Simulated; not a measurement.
# C2H4FGeN: molecular dynamics (part 1 of 2)

- system: C2H4FGeN, SMILES N#C[CH2][GeH2][F]
- method: RKS PBE-d3bjatm/def2-SVP

The geometry comes from this level: PBE0-D4/def2-TZVP. Figures and captions count atoms from 1; the log counts them from 0 in places.

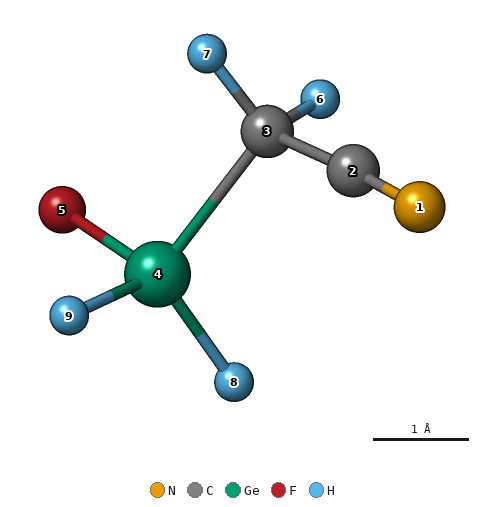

The starting structure (ball-and-stick view, seen at a tilt; atoms are numbered from 1 in the order of the input). Sticks mark near contacts. Bond lengths as drawn: C–C 1.44 Å, C–Ge 1.97 Å, C–H 1.09 Å, C–N 1.15 Å, F–Ge 1.74 Å and Ge–H 1.53 Å.

## Input file
```yaml
crystal:
  periodic: [false, false, false]
  atoms:
    - {symbol: N, position_ang: [1.390995, -2.231531, 0.866849]}
    - {symbol: C, position_ang: [1.184368, -1.187079, 0.429794]}
    - {symbol: C, position_ang: [0.853586, 0.109033, -0.107655]}
    - {symbol: Ge, position_ang: [-1.098412, 0.378269, -0.092822]}
    - {symbol: F, position_ang: [-1.300291, 1.968326, -0.771453]}
    - {symbol: H, position_ang: [1.208092, 0.197403, -1.136651]}
    - {symbol: H, position_ang: [1.317472, 0.898622, 0.487034]}
    - {symbol: H, position_ang: [-1.813322, -0.603130, -1.025101]}
    - {symbol: H, position_ang: [-1.653986, 0.423787, 1.332904]}
basis:
  gaussian: {orbitals: def2-SVP}
hamiltonian: {xc: {name: PBE}, dispersion: d3bjatm}
md: {timestep: 1 fs, n_steps: 30, ensemble: nve, temperature: 1000, initial_velocities: maxwell_boltzmann, seed: 47}
```

Command:
```bash
dft run in.yaml --threads 4 --pin off --events-out ev --progress --plain --max-ram 10444MiB
```

## Output
```
Functional definition: PBE
  name "PBE"
  cite "Perdew, Burke & Ernzerhof, Phys. Rev. Lett. 77, 3865 (1996) doi:10.1103/PhysRevLett.77.3865"
  parent pbe
  parameter kappa = 0.804
  parameter beta = 0.06672455060314922
  exchange = pbe_x(kappa = kappa, mu = beta*pi^2/3)
  correlation = pbe_c(beta = beta)
1219 factors; their error is unknown
mean field evaluation 1: about -62828.3036 eV, gradient 6.5e1 eV
mean field evaluation 2: about -62810.4070 eV, gradient 1.1e2 eV
mean field evaluation 4: about -62836.6986 eV, gradient 1.0e1 eV
mean field evaluation 8: about -62836.9107 eV, gradient 5.7e-2 eV
mean field evaluation 16: about -62836.8404 eV, gradient 7.0e-5 eV
mean field -62836.84044487 eV, -2309.2112940088 hartree, gradient 7.0e-5 eV, S^2 0.000000; 0 other end points of the search recorded, 0 dependent functions left out
the calculation of the forces begins
reference -62836.84047788 eV, -2309.2112952219 hartree; 32, 32 occupied and 76, 76 virtual orbitals, 1219 factors
md step     0: t =     0.00 fs  T =  1000.0 K  F+E_penalty+E_count = -62837.01917398 eV  E_kin = 0.904820 eV  conserved = -62836.11435398 eV  (27 SCF iters)
these checks for a lower state are left out or cut short: starts, cluster_reference, orbital_swaps, neighbouring_geometries, increment
1219 factors; their error is unknown
mean field -62836.85883589 eV, -2309.2119698663 hartree, gradient 9.1e-6 eV, S^2 0.000000; 0 other end points of the search recorded, 0 dependent functions left out
the calculation of the forces begins
reference -62836.85886900 eV, -2309.2119710831 hartree; 32, 32 occupied and 76, 76 virtual orbitals, 1219 factors
md step     1: t =     1.00 fs  T =  1018.1 K  F+E_penalty+E_count = -62837.03729141 eV  E_kin = 0.921178 eV  conserved = -62836.11611373 eV  (30 SCF iters, 3 dispersion substeps)
[... from here on the SCF iterations and repeated set-up lines of each step are left out, up to the last step ...]
md step     2: t =     2.00 fs  T =   970.7 K  F+E_penalty+E_count = -62836.99336718 eV  E_kin = 0.878309 eV  conserved = -62836.11505851 eV  (30 SCF iters, 3 dispersion substeps)
md step     3: t =     3.00 fs  T =   874.3 K  F+E_penalty+E_count = -62836.90344119 eV  E_kin = 0.791075 eV  conserved = -62836.11236661 eV  (30 SCF iters, 3 dispersion substeps)
md step     4: t =     4.00 fs  T =   772.3 K  F+E_penalty+E_count = -62836.80893035 eV  E_kin = 0.698836 eV  conserved = -62836.11009463 eV  (30 SCF iters, 3 dispersion substeps)
md step     5: t =     5.00 fs  T =   702.5 K  F+E_penalty+E_count = -62836.74520172 eV  E_kin = 0.635638 eV  conserved = -62836.10956408 eV  (30 SCF iters, 3 dispersion substeps)
md step     6: t =     6.00 fs  T =   674.1 K  F+E_penalty+E_count = -62836.72070482 eV  E_kin = 0.609901 eV  conserved = -62836.11080345 eV  (30 SCF iters, 3 dispersion substeps)
md step     7: t =     7.00 fs  T =   667.9 K  F+E_penalty+E_count = -62836.71685648 eV  E_kin = 0.604338 eV  conserved = -62836.11251843 eV  (30 SCF iters, 3 dispersion substeps)
md step     8: t =     8.00 fs  T =   658.3 K  F+E_penalty+E_count = -62836.70853086 eV  E_kin = 0.595606 eV  conserved = -62836.11292513 eV  (31 SCF iters, 3 dispersion substeps)
md step     9: t =     9.00 fs  T =   639.4 K  F+E_penalty+E_count = -62836.69032043 eV  E_kin = 0.578530 eV  conserved = -62836.11179049 eV  (31 SCF iters, 3 dispersion substeps)
md step    10: t =    10.00 fs  T =   627.6 K  F+E_penalty+E_count = -62836.67892984 eV  E_kin = 0.567879 eV  conserved = -62836.11105102 eV  (31 SCF iters, 3 dispersion substeps)
md step    11: t =    11.00 fs  T =   633.7 K  F+E_penalty+E_count = -62836.68532030 eV  E_kin = 0.573382 eV  conserved = -62836.11193871 eV  (31 SCF iters, 3 dispersion substeps)
md step    12: t =    12.00 fs  T =   646.1 K  F+E_penalty+E_count = -62836.69748567 eV  E_kin = 0.584568 eV  conserved = -62836.11291723 eV  (31 SCF iters, 3 dispersion substeps)
md step    13: t =    13.00 fs  T =   651.0 K  F+E_penalty+E_count = -62836.70151310 eV  E_kin = 0.589071 eV  conserved = -62836.11244203 eV  (31 SCF iters, 3 dispersion substeps)
md step    14: t =    14.00 fs  T =   654.4 K  F+E_penalty+E_count = -62836.70354354 eV  E_kin = 0.592104 eV  conserved = -62836.11144001 eV  (31 SCF iters, 3 dispersion substeps)
md step    15: t =    15.00 fs  T =   670.5 K  F+E_penalty+E_count = -62836.71804393 eV  E_kin = 0.606672 eV  conserved = -62836.11137222 eV  (31 SCF iters, 3 dispersion substeps)
md step    16: t =    16.00 fs  T =   700.4 K  F+E_penalty+E_count = -62836.74618098 eV  E_kin = 0.633724 eV  conserved = -62836.11245745 eV  (31 SCF iters, 3 dispersion substeps)
md step    17: t =    17.00 fs  T =   726.4 K  F+E_penalty+E_count = -62836.77118947 eV  E_kin = 0.657233 eV  conserved = -62836.11395692 eV  (29 SCF iters, 3 dispersion substeps)
md step    18: t =    18.00 fs  T =   724.1 K  F+E_penalty+E_count = -62836.76979397 eV  E_kin = 0.655146 eV  conserved = -62836.11464749 eV  (31 SCF iters, 3 dispersion substeps)
md step    19: t =    19.00 fs  T =   683.5 K  F+E_penalty+E_count = -62836.73187117 eV  E_kin = 0.618483 eV  conserved = -62836.11338767 eV  (31 SCF iters, 3 dispersion substeps)
md step    20: t =    20.00 fs  T =   625.8 K  F+E_penalty+E_count = -62836.67692073 eV  E_kin = 0.566230 eV  conserved = -62836.11069120 eV  (31 SCF iters, 3 dispersion substeps)
md step    21: t =    21.00 fs  T =   591.8 K  F+E_penalty+E_count = -62836.64466928 eV  E_kin = 0.535480 eV  conserved = -62836.10918939 eV  (31 SCF iters, 3 dispersion substeps)
md step    22: t =    22.00 fs  T =   603.3 K  F+E_penalty+E_count = -62836.65652845 eV  E_kin = 0.545852 eV  conserved = -62836.11067611 eV  (31 SCF iters, 3 dispersion substeps)
md step    23: t =    23.00 fs  T =   637.8 K  F+E_penalty+E_count = -62836.69053143 eV  E_kin = 0.577051 eV  conserved = -62836.11348081 eV  (31 SCF iters, 3 dispersion substeps)
md step    24: t =    24.00 fs  T =   653.0 K  F+E_penalty+E_count = -62836.70544256 eV  E_kin = 0.590824 eV  conserved = -62836.11461900 eV  (31 SCF iters, 3 dispersion substeps)
md step    25: t =    25.00 fs  T =   630.5 K  F+E_penalty+E_count = -62836.68389648 eV  E_kin = 0.570470 eV  conserved = -62836.11342602 eV  (31 SCF iters, 3 dispersion substeps)
md step    26: t =    26.00 fs  T =   588.5 K  F+E_penalty+E_count = -62836.64381213 eV  E_kin = 0.532518 eV  conserved = -62836.11129399 eV  (31 SCF iters, 3 dispersion substeps)
md step    27: t =    27.00 fs  T =   561.4 K  F+E_penalty+E_count = -62836.61790247 eV  E_kin = 0.507951 eV  conserved = -62836.10995158 eV  (30 SCF iters, 3 dispersion substeps)
md step    28: t =    28.00 fs  T =   570.3 K  F+E_penalty+E_count = -62836.62649295 eV  E_kin = 0.516013 eV  conserved = -62836.11048019 eV  (31 SCF iters, 3 dispersion substeps)
md step    29: t =    29.00 fs  T =   606.9 K  F+E_penalty+E_count = -62836.66150126 eV  E_kin = 0.549111 eV  conserved = -62836.11239042 eV  (31 SCF iters, 3 dispersion substeps)
these checks for a lower state are left out or cut short: starts, cluster_reference, orbital_swaps, neighbouring_geometries, increment
1219 factors; their error is unknown
mean field -62836.51660584 eV, -2309.1993931437 hartree, gradient 8.2e-6 eV, S^2 0.000000; 0 other end points of the search recorded, 0 dependent functions left out
the calculation of the forces begins
reference -62836.51663863 eV, -2309.1993943489 hartree; 32, 32 occupied and 76, 76 virtual orbitals, 1219 factors
1219 factors; their error is unknown
mean field evaluation 256: about -62836.5873 eV, gradient 7.6e-2 eV
mean field -62836.51660584 eV, -2309.1993931437 hartree, gradient 8.4e-6 eV, S^2 0.000000; 1 other end points of the search recorded, 0 dependent functions left out
the calculation of the forces begins
reference -62836.51663863 eV, -2309.1993943489 hartree; 32, 32 occupied and 76, 76 virtual orbitals, 1219 factors
md step    30: t =    30.00 fs  T =   642.0 K  F+E_penalty+E_count = -62836.69467940 eV  E_kin = 0.580869 eV  conserved = -62836.11381007 eV  (28 SCF iters, 3 dispersion substeps)
```

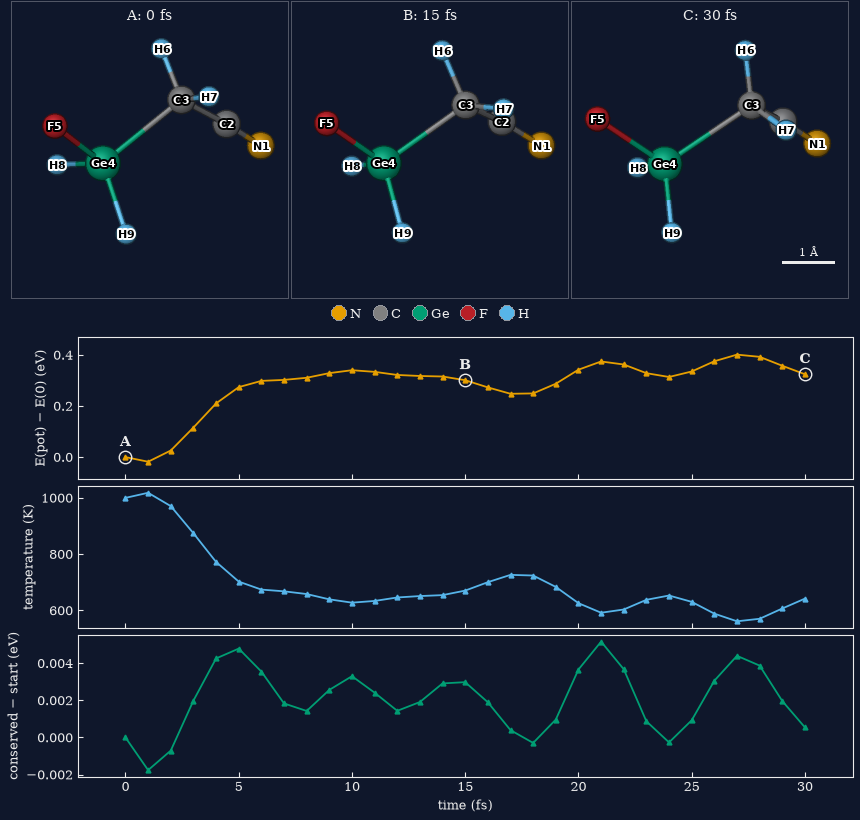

Frames of the molecular dynamics (ball-and-stick, seen at a tilt) above the curves, on which the letters mark them. The trajectory kept here has 31 frames over 30 fs. The temperature starts at 1000 K, ranges from 561 to 1018 K and averages 638 K over the second half. The potential energy ends 0.324 eV above its first value. The conserved quantity stays within 0.0069 eV. After an unweighted best fit of the last frame on the first, the root-mean-square displacement is 0.36 Å.

```
Total energy: -62836.69471219 eV, -2309.2059384316 hartree
Atom 0 at     1.346604    -2.308909     0.680949 Å, force     0.291375    -2.611605     0.392518 eV/Å
Atom 1 at     1.155872    -1.238687     0.297313 Å, force     0.010640     1.240627    -0.042575 eV/Å
Atom 2 at     0.944100     0.160156     0.161850 Å, force    -1.416496     0.491472     1.062437 eV/Å
Atom 3 at    -1.067171     0.420350    -0.017803 Å, force     0.357461     1.036341    -1.846417 eV/Å
Atom 4 at    -1.440886     1.858362    -1.079711 Å, force     0.455359    -1.017072     0.877680 eV/Å
Atom 5 at     1.562695     0.586588    -0.615408 Å, force     0.276446     0.689586    -0.579712 eV/Å
Atom 6 at     1.150761     0.554402     1.185116 Å, force     0.360091     0.381780    -0.405818 eV/Å
Atom 7 at    -1.553400    -0.782825    -0.815190 Å, force    -0.228949    -0.332551    -0.155015 eV/Å
Atom 8 at    -1.825041     0.680022     1.258748 Å, force    -0.105927     0.121422     0.696903 eV/Å
Dipole moment:    -0.031416     0.376395     0.177166 e Å
```

## Trajectory as extended XYZ (Å, eV, eV/Å), 22 of the 31 frames kept, from step=0 to step=30
```
9
Properties=species:S:1:pos:R:3:forces:R:3 step=0 time_fs=0.0 energy=-62837.01917 temperature=1000.0
N     1.3910   -2.2315    0.8668    0.4833  -2.4399   1.0211
C     1.1844   -1.1871    0.4298   -0.3893   2.0770  -0.8704
C     0.8536    0.1090   -0.1077   -0.2343  -0.2733   0.1336
Ge   -1.0984    0.3783   -0.0928   -0.0246  -0.2577   0.1142
F    -1.3003    1.9683   -0.7715   -0.0774   0.5743  -0.2448
H     1.2081    0.1974   -1.1367    0.1729   0.0911  -0.5432
H     1.3175    0.8986    0.4870    0.2286   0.4482   0.2833
H    -1.8133   -0.6031   -1.0251   -0.0934  -0.1991  -0.1524
H    -1.6540    0.4238    1.3329   -0.0657  -0.0205   0.2587
9
Properties=species:S:1:pos:R:3:forces:R:3 step=1 time_fs=1.0 energy=-62837.03729 temperature=1018.1
N     1.3920   -2.2398    0.8675    0.2247  -1.0950   0.4280
C     1.1809   -1.1889    0.4169   -0.2059   0.7374  -0.3576
C     0.8458    0.1198   -0.0945    0.4530  -0.1839  -0.3411
Ge   -1.0962    0.3807   -0.0918   -0.2947  -0.3865   0.5129
F    -1.3043    1.9598   -0.7791   -0.1096   0.7142  -0.3258
H     1.1977    0.2295   -1.1475   -0.0051   0.0334   0.1974
H     1.3601    0.8685    0.5319   -0.0649   0.3266   0.0007
H    -1.8091   -0.6196   -1.0182   -0.0136  -0.1117  -0.0738
H    -1.6556    0.4347    1.3524    0.0162  -0.0346  -0.0407
9
Properties=species:S:1:pos:R:3:forces:R:3 step=3 time_fs=3.0 energy=-62836.90344 temperature=874.3
N     1.3943   -2.2577    0.8693   -0.3019   1.4900  -0.7894
C     1.1738   -1.1920    0.3906    0.1832  -1.7779   0.7242
C     0.8319    0.1411   -0.0693    1.7843   0.0600  -0.6281
Ge   -1.0919    0.3853   -0.0896   -0.8169  -0.6586   1.1462
F    -1.3124    1.9439   -0.7949   -0.1678   0.9492  -0.4719
H     1.1757    0.2941   -1.1576   -0.1651  -0.0909   1.1430
H     1.4399    0.8158    0.6182   -0.7995  -0.0033  -0.6983
H    -1.8002   -0.6549   -1.0057    0.1491   0.0932   0.0924
H    -1.6578    0.4554    1.3876    0.1346  -0.0617  -0.5182
9
Properties=species:S:1:pos:R:3:forces:R:3 step=4 time_fs=4.0 energy=-62836.80893 temperature=772.3
N     1.3952   -2.2655    0.8695   -0.4930   2.3568  -1.2396
C     1.1703   -1.1952    0.3782    0.3064  -2.5240   1.1054
C     0.8268    0.1518   -0.0574    2.1979  -0.0517  -0.4979
Ge   -1.0899    0.3875   -0.0882   -1.0118  -0.7784   1.3576
F    -1.3166    1.9366   -0.8032   -0.1916   1.0400  -0.5342
H     1.1625    0.3254   -1.1480   -0.1168  -0.1251   1.2075
H     1.4700    0.7901    0.6529   -1.0552  -0.0266  -0.9021
H    -1.7940   -0.6717   -0.9985    0.2096   0.1794   0.1518
H    -1.6571    0.4650    1.3988    0.1544  -0.0703  -0.6484
9
Properties=species:S:1:pos:R:3:forces:R:3 step=6 time_fs=6.0 energy=-62836.72070 temperature=674.1
N     1.3959   -2.2760    0.8673   -0.6525   2.9321  -1.6333
C     1.1642   -1.2079    0.3561    0.3366  -2.6647   1.3518
C     0.8221    0.1727   -0.0347    2.2544  -0.8674   0.0861
Ge   -1.0863    0.3916   -0.0850   -1.1835  -0.9377   1.5644
F    -1.3253    1.9237   -0.8206   -0.2229   1.1563  -0.6292
H     1.1339    0.3843   -1.0960    0.2065  -0.0824   0.5232
H     1.4990    0.7388    0.6961   -1.1003   0.2668  -0.7921
H    -1.7752   -0.6995   -0.9794    0.2578   0.2666   0.1845
H    -1.6515    0.4820    1.4021    0.1039  -0.0696  -0.6555
```

Cost: the run behind this (9 atoms in its input) took 30 s of wall time on 4 threads of Arm Neoverse V1. The host was shared, and the program was a development build.
